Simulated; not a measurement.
## Run report: C2H2OSe, single-point calculation

The run: single-point calculation of C2H2OSe. Method and program: RKS B3LYP-D4/def2-TZVPP.

The geometry comes from this level: PBE0-D4/def2-TZVP.

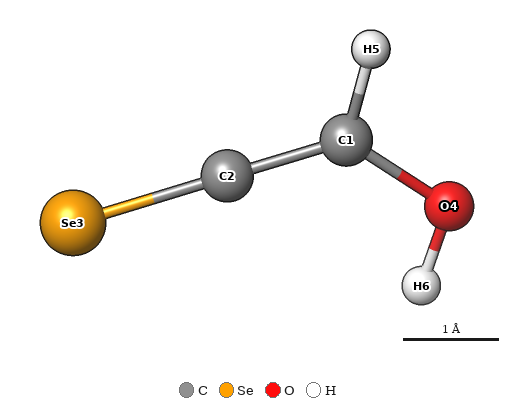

*The input geometry (ball-and-stick view, seen at a tilt; atoms are numbered from 1 in the order of the input).*

### Summary

```json
{"quantity": "outcome", "value": "converged"}
{"quantity": "total energy", "value": "−69504.0015 eV"}
{"quantity": "mean-field energy", "value": "−69503.8178 eV"}
{"quantity": "dispersion energy", "value": "−0.1837 eV"}
{"quantity": "SCF solution under orbital rotations", "value": "stable"}
{"quantity": "hardware", "value": "2 threads of Arm Neoverse V1, 95 GiB of memory available, shared host"}
{"quantity": "wall time", "value": "3.4 s (CPU time 6.5 s)"}
{"quantity": "peak memory", "value": "0.38 GiB"}
```

### Input file
```yaml
crystal:
  periodic: [false, false, false]
  atoms:
    - {symbol: C, position_ang: [-0.197101, 0.176916, -0.649770]}
    - {symbol: C, position_ang: [0.072590, -0.353932, 0.517251]}
    - {symbol: Se, position_ang: [0.426497, -1.046526, 2.028458]}
    - {symbol: O, position_ang: [0.327802, -0.191785, -1.851906]}
    - {symbol: H, position_ang: [-0.903365, 0.996558, -0.723774]}
    - {symbol: H, position_ang: [0.944033, -0.919477, -1.720126]}
basis:
  gaussian: {orbitals: def2-TZVPP}
hamiltonian: {xc: {name: B3LYP}, dispersion: d4}
```

Launched with:
```bash
dft run in.yaml --threads 2 --pin off --events-out ev --progress --plain --max-ram 4352MiB
```

### Log
```
Functional definition: B3LYP
  name "B3LYP"
  cite "Stephens, Devlin, Chabalowski & Frisch, J. Phys. Chem. 98, 11623 (1994) doi:10.1021/j100096a001"
  cite "Becke, Phys. Rev. A 38, 3098 (1988) doi:10.1103/PhysRevA.38.3098"
  cite "Lee, Yang & Parr, Phys. Rev. B 37, 785 (1988) doi:10.1103/PhysRevB.37.785"
  cite "Vosko, Wilk & Nusair, Can. J. Phys. 58, 1200 (1980) doi:10.1139/p80-159"
  parameter a0 = 0.2
  parameter ax = 0.72
  parameter ac = 0.81
  exchange = (1 - a0 - ax)*slater_x + ax*b88_x + a0*exact_x
  correlation = (1 - ac)*vwn_rpa_c + ac*lyp_c
1038 factors; their error is unknown
mean field evaluation 1: about -69489.4739 eV, gradient 7.8e1 eV
mean field evaluation 2: about -69395.8143 eV, gradient 1.7e2 eV
mean field evaluation 4: about -69502.8738 eV, gradient 1.8e1 eV
mean field evaluation 8: about -69503.4810 eV, gradient 2.4e-1 eV
mean field evaluation 16: about -69503.8175 eV, gradient 1.6e-4 eV
mean field -69503.81754894 eV, -2554.2181835441 hartree, gradient 3.1e-5 eV, S^2 0.000000; 0 other end points of the search recorded, 0 dependent functions left out
reference -69503.81776283 eV, -2554.2181914041 hartree; 28, 28 occupied and 141, 141 virtual orbitals, 1038 factors
Total energy: -69504.00150214 eV, -2554.2249436993 hartree
```
